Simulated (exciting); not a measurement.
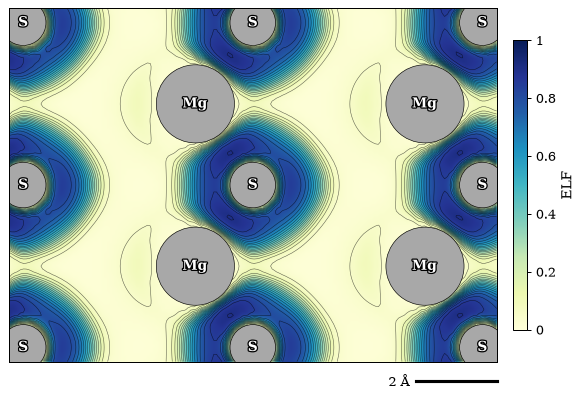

*MgS. ELF on the (011) plane of the conventional cell. Grey discs cover the atomic cores.*

Space group F-43m; a structure from a database of computed crystals, not necessarily the ambient phase.

Level of theory: Kohn-Sham DFT of a periodic cell, PBE, all-electron LAPW+lo, shipped species files in exciting sodium.

The calculation treats all electrons.

Q: Read the bonding off the picture.

A:
- Atoms in the plane: S and Mg.
- Mg–S (2.45 Å): the ELF peaks at about 0.90 in the valence shell of S, 1.0 Å from its nucleus, and falls to about 0.05 next to Mg: a largely ionic contact.

The PBE single point behind this (2 atoms in its input) took 16 s on 4 threads of Intel Xeon 6975P-C (Granite Rapids). Launch command: `OMP_NUM_THREADS=4 exciting_smp`. The host was shared with other jobs.
